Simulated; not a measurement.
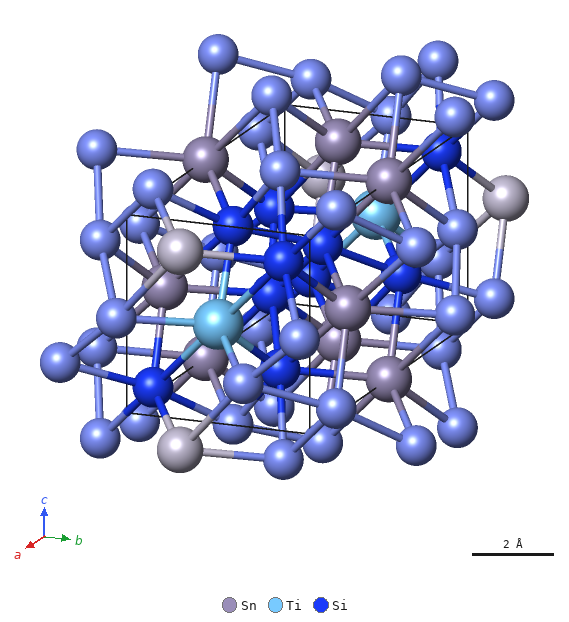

*The structure (ball-and-stick view of the cell of the calculation, seen at an oblique angle; neighbours outside the cell are drawn fainter). An atom can appear more than once, as a periodic image.*

# Single-point calculation of TiSn$_{3}$Si$_{8}$

System: TiSn$_{3}$Si$_{8}$ (12 atoms in the cell).
Method: DFT, PBEsol, plane waves, PAW, no spin polarisation.

The structure derives from an entry of the Crystallography Open Database.

**Input**
```yaml
crystal:
  lattice:
    - [7.1155447386, 0.0, 0.0]
    - [0.0, -4.2855771315, 3.5800194452]
    - [0.0, -4.2855771315, -3.5800194452]
  atoms:
    - { symbol: Sn, position: [0.2413062897, 0.5, 0.0] }
    - { symbol: Sn, position: [0.7586937103, 0.0, 0.5] }
    - { symbol: Ti, position: [0.0, 0.5, 0.5] }
    - { symbol: Sn, position: [0.5, 1.0, 0.0] }
    - { symbol: Si, position: [0.7571515004, 0.6282728147, 0.153199593] }
    - { symbol: Si, position: [0.2428484996, 0.153199593, 0.6282728147] }
    - { symbol: Si, position: [0.7571515004, 0.3717271853, 0.846800407] }
    - { symbol: Si, position: [0.2428484996, 0.846800407, 0.3717271853] }
    - { symbol: Si, position: [1.0, 0.8559341329, 0.8559341329] }
    - { symbol: Si, position: [0.5, 0.3608087191, 0.3608087191] }
    - { symbol: Si, position: [0.0, 0.1440658671, 0.1440658671] }
    - { symbol: Si, position: [0.5, 0.6391912809, 0.6391912809] }
basis:
  ecutwfc: 420
kpoints:
  mp_grid: { grid: [6, 6, 6] }
hamiltonian:
  xc: pbesol
scf:
  occupations: { method: gaussian, width: 0.001 }
output:
  forces: true
  eigenvalues: true
  stress: true
```

Hardware: 2 threads of Arm Neoverse V1, 24 GiB of memory available, shared host.

Launch command:
```bash
dft run input.yaml --threads 2 --pin off --max-ram 5120MiB --backend cpu --events-out ev --progress --plain --runs-dir out
```

**What the program printed**
```
Engine: dft, aarch64-unknown-linux-gnu
Pseudopotentials: kind: paw
Pseudopotential: Sn, paw, valence charge 14, recommended cutoff 420 eV (normal), Sn.paw
Pseudopotential: Ti, paw, valence charge 12, recommended cutoff 420 eV (normal), Ti.paw
Pseudopotential: Si, paw, valence charge 4, recommended cutoff 420 eV (normal), Si.paw
Functional definition: PBEsol
  exchange = pbesol_x
  correlation = pbesol_c
Crystal: 12 atoms, lattice volume = 218.340 Å³
Basis set: ecut = 420 eV, 4291 PW (Γ), exchange–correlation on 96×80×80 points (8 copies of the dense FFT grid, shifted against one another)
Bands: 55, of which v1, the nominal top of the filled ones, is band 43 counted from 1 (42 counted from 0)
Symmetry: 4 space group operations
Space group: C222 (ITA 21), of the structure as read, at distance tolerance 6.0e-5 Å
k-points: 52 of 216 (time reversal used)
Non-local potential: Sn, projectors of the file, l = 0: 2, l = 1: 2, l = 2: 2, l = 3: 2
Non-local potential: Ti, projectors of the file, l = 0: 3, l = 1: 2, l = 2: 3, l = 3: 1
Non-local potential: Si, projectors of the file, l = 0: 2, l = 1: 2, l = 2: 2
PAW form: soft (Blöchl's): semilocal exchange-correlation on the pseudo side does not see the compensation charge
PAW frozen core: Sn, regenerated for the run's functional, and the local potential with it (the file was generated under x = pbe(κ = 0.804, μ = 0.2195149727645171), c = pbe(β = 0.06672455060314922))
PAW frozen core: Ti, regenerated for the run's functional, and the local potential with it (the file was generated under x = pbe(κ = 0.804, μ = 0.2195149727645171), c = pbe(β = 0.06672455060314922))
PAW frozen core: Si, regenerated for the run's functional, and the local potential with it (the file was generated under x = pbe(κ = 0.804, μ = 0.2195149727645171), c = pbe(β = 0.06672455060314922))
PAW one-centre angular grid: Sn, 590 points (default); XC on 64 Gauss nodes
PAW one-centre angular grid: Ti, 590 points (default); XC on 64 Gauss nodes
PAW one-centre angular grid: Si, 110 points (default); XC on 64 Gauss nodes
Initial density: superposition of atomic densities (neutral atoms: chi_scale 0, normalization atom), corrected by the library's trained network
Initial wavefunctions: pseudopotential atomic-orbital guess
Functional: x = pbesol(κ = 0.804, μ = 0.12345679012345678), c = pbesol(β = 0.046)
SCF iter   1: F=—  HF=-25292.578939 eV  |F-HF|=—  |Δ(HF+E_count)|=         —  Δρ=4.96e-3  dr2=6.91e-2  ethr=1.77e-3  ⟨swp⟩=7.5  Hψ=13776  notcnv=0  defer=54
preconditioner: auto → Resta (q_TF=auto, 2.336 Å⁻¹)  ε∞=3.9  [insulator: Δε(μ)=0.023 eV  Ē_g=13.031 eV  σ=0.001 eV  W_gap=0.62  n_scr=44 (ndim 8)  ℏωp=22.2 eV  f_vac=0.000  D(μ)=39.72/eV (n_scr^D=684)  ε∞_Penn≈3.9]
SCF iter   2: F=—  HF=-25292.569641 eV  |F-HF|=—  |Δ(HF+E_count)|=   9.30e-3  Δρ=2.37e-3  dr2=1.47e-2  ethr=8.04e-5  ⟨swp⟩=2.4  Hψ=3911  notcnv=0  defer=263
SCF iter   3: F=—  HF=-25292.567497 eV  |F-HF|=—  |Δ(HF+E_count)|=   2.14e-3  Δρ=2.92e-4  dr2=1.41e-4  ethr=1.71e-5  ⟨swp⟩=2.8  Hψ=3929  notcnv=0  defer=159
automatic band count: iteration 3 solves 53 bands in place of 55: the levels show a gap, and the empty bands left out lie too high to hold charge; the band table lists the bands solved (type scf.n_extra_bands for more)
SCF iter   4: F=—  HF=-25292.567499 eV  |F-HF|=—  |Δ(HF+E_count)|=   1.90e-6  Δρ=7.92e-5  dr2=1.21e-5  ethr=1.64e-7  ⟨swp⟩=3.2  Hψ=5041  notcnv=0  defer=159
SCF iter   5: F=—  HF=-25292.567491 eV  |F-HF|=—  |Δ(HF+E_count)|=   8.02e-6  Δρ=2.13e-5  dr2=9.65e-7  ethr=1.41e-8  ⟨swp⟩=2.1  Hψ=4916  notcnv=0  defer=159
SCF iter   6: F=—  HF=-25292.567491 eV  |F-HF|=—  |Δ(HF+E_count)|=   1.34e-7  Δρ=5.29e-6  dr2=1.04e-7  ethr=1.16e-10  ⟨swp⟩=11.1  Hψ=11819  notcnv=0
SCF iter   7: F=-25292.567491 eV  HF=-25292.567491 eV  |F-HF|=9.76e-9  |Δ(HF+E_count)|=   1.05e-8  Δρ=1.57e-6  dr2=1.20e-8  ethr=1.16e-10  ⟨swp⟩=4.7  Hψ=8554  notcnv=0
SCF 1 converged in 7 iterations: F = -25292.567491 eV  dr2 = 1.20e-8
  greatest PAW one-centre occupation: 0.999 electrons in one spin orbital (limit 2), on the Ti atom at site 2 (counted from 0), in its partial waves of l = 0
```

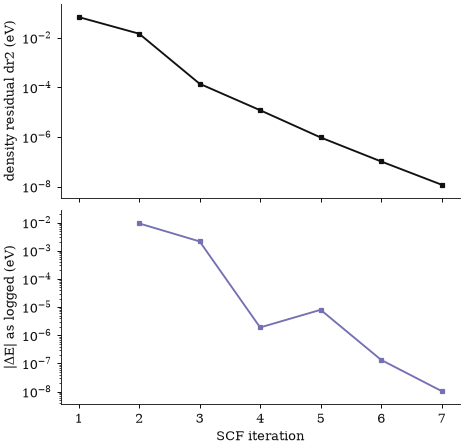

*Convergence of the self-consistent field: density residual dr2 and size of the energy change against the SCF iteration.*

The residual falls at every step.

```
SCF converged after 7 iterations
Free energy (F): -25292.567491 eV
Harris-Foulkes:  -25292.567491 eV  (|F-HF|=9.76e-9)
Internal energy: -25292.567469 eV  (E = F + TS)
E sigma→0 (E₀):  -25292.567480 eV
Entropy (-TS):   -0.000022 eV (-0.002 meV/atom)
Fermi energy:    10.326256 eV
--- Per-component energies (eV) ---
  E_band       = -292.874103
  E_kinetic    = 1159.005988
  E_local      = -4241.863079  (includes V_loc(G=0)·N_el)
  E_nonlocal   = 126.341546
  E_hartree    = 2356.896277
  E_xc         = -1676.134947
  E_vxc        = -792.595658  (∫ρ·V_xc dr)
  E_paw        = -17210.170258  (= ΣΔE_a)
  E_vpaw       = -1257.560588  (= ΣTr[D̂ρ^β])
  E_aug_tail   = 0.000168  (compensation charges beyond the density's cutoff)
  E_ewald      = -5807.889553
  E_core_change = 1.246389  (= ΣΔE_core)
  E_smearing   = -0.000022  (= −TS)
  E_closure    = 0.000000  (closes the sum)
  Σ components = -25292.567491   (vs F -25292.567491, Δ=0.00e0)
--- Forces (eV/Å), atoms counted from 1 ---
  atom   1  Sn    -0.01515770     0.00000000     0.00000000
  atom   2  Sn     0.01515770     0.00000000     0.00000000
  atom   3  Ti     0.00000000     0.00000000     0.00000000
  atom   4  Sn     0.00000000     0.00000000     0.00000000
  atom   5  Si     0.01032170     0.00807653     0.01392819
  atom   6  Si    -0.01032170     0.00807653    -0.01392819
  atom   7  Si     0.01032170    -0.00807653    -0.01392819
  atom   8  Si    -0.01032170    -0.00807653     0.01392819
  atom   9  Si     0.00000000     0.00678365     0.00000000
  atom  10  Si     0.00000000    -0.01536661     0.00000000
  atom  11  Si     0.00000000    -0.00678365     0.00000000
  atom  12  Si     0.00000000     0.01536661     0.00000000
  max |Σ_I F_I| component: 6.94e-18 eV/Å
--- Stress (GPa, compression-positive) ---
        0.093664       0.000000       0.000000
        0.000000       0.017455       0.000000
        0.000000       0.000000      -0.002348
  P = ⅓ Tr σ = 0.0363 GPa (0.363 kbar)
--- Band table (eV; the first three rows and the last of 52) ---
  k-point 0: bands = ["-46.5013", "-22.8893", "-22.8747", "-22.8705", "-11.0325", "-11.0267", "-11.0020", "-10.9988", "-10.9894", "-10.9751", "-10.9751", "-10.9664", "-10.9547", "-10.9414", "-10.9355", "-10.9183", "-10.9141", "-10.9109", "-10.8863", "-2.2328", "0.4752", "0.5731", "2.1523", "2.6191", "2.9590", "3.0335", "3.8360", "3.9994", "5.1135", "5.1341", "6.0017", "6.0584", "6.6735", "6.6781", "6.7668", "7.6424", "8.0000", "8.3589", "8.4710", "9.1407", "9.3120", "9.3920", "10.2706", "10.2836", "10.5029", "11.0729", "11.5453", "11.8381", "12.0299", "12.1397", "12.2363", "12.6462", "13.7909"]
  k-point 1: bands = ["-46.5013", "-22.8893", "-22.8748", "-22.8705", "-11.0337", "-11.0284", "-11.0010", "-10.9985", "-10.9897", "-10.9770", "-10.9731", "-10.9673", "-10.9517", "-10.9425", "-10.9355", "-10.9188", "-10.9135", "-10.9097", "-10.8867", "-2.0996", "0.4599", "0.6811", "1.3637", "2.6065", "3.0291", "3.2986", "3.6163", "4.1176", "4.8336", "5.3509", "5.8809", "6.1570", "6.6633", "7.1069", "7.3247", "7.5231", "7.7295", "8.3777", "8.5551", "9.1134", "9.6831", "9.7277", "9.8255", "9.9759", "10.9120", "11.0903", "11.5398", "11.7361", "11.7539", "12.3807", "12.7536", "13.1617", "13.5619"]
  k-point 2: bands = ["-46.5013", "-22.8894", "-22.8748", "-22.8705", "-11.0345", "-11.0304", "-11.0068", "-10.9952", "-10.9887", "-10.9784", "-10.9717", "-10.9690", "-10.9485", "-10.9409", "-10.9350", "-10.9180", "-10.9121", "-10.9088", "-10.8884", "-1.7033", "-0.1923", "1.0264", "1.2806", "2.3054", "2.5413", "2.9206", "3.5622", "4.2960", "5.1636", "5.3775", "5.9034", "6.5678", "6.7408", "7.0749", "7.2745", "7.7541", "8.4279", "8.5785", "8.7057", "9.0860", "9.3857", "9.6172", "10.3112", "10.6218", "10.9716", "11.1720", "11.3241", "11.8282", "11.9061", "12.3845", "12.6340", "12.9613", "13.3378"]
  k-point 51: bands = ["-46.5013", "-22.8895", "-22.8750", "-22.8704", "-11.0416", "-11.0188", "-11.0178", "-11.0110", "-10.9781", "-10.9755", "-10.9754", "-10.9721", "-10.9443", "-10.9354", "-10.9329", "-10.9130", "-10.9083", "-10.9073", "-10.8945", "0.2077", "0.2158", "0.2830", "0.4579", "1.2369", "1.3164", "1.3624", "2.8657", "5.6684", "5.8635", "6.2750", "6.7779", "6.9166", "7.3245", "7.4999", "7.5580", "8.8083", "8.8489", "9.0540", "9.0771", "9.1907", "9.3407", "9.4069", "9.6637", "10.1846", "11.2793", "11.4614", "11.5601", "11.6369", "12.0705", "12.3943", "12.4773", "12.6295", "13.0577"]
```

**Results in brief**

| quantity | value |
| --- | --- |
| outcome | converged |
| space group (tolerance 0.01 Å) | C222 (21) |
| electrons treated | 86 |
| free energy | −25292.5675 eV |
| Fermi energy | 10.326 eV |
| gap on the k-point mesh | none (metallic) |
| pressure | 0.04 GPa |
| largest force (length of the vector) | 0.019 eV/Å |
| wall time | 34 s (CPU time 67 s) |
| peak memory | 0.75 GiB |

**Notes**

Settings chosen away from the usual ones: scf.occupations.width set to 0.001 (from 0.1).
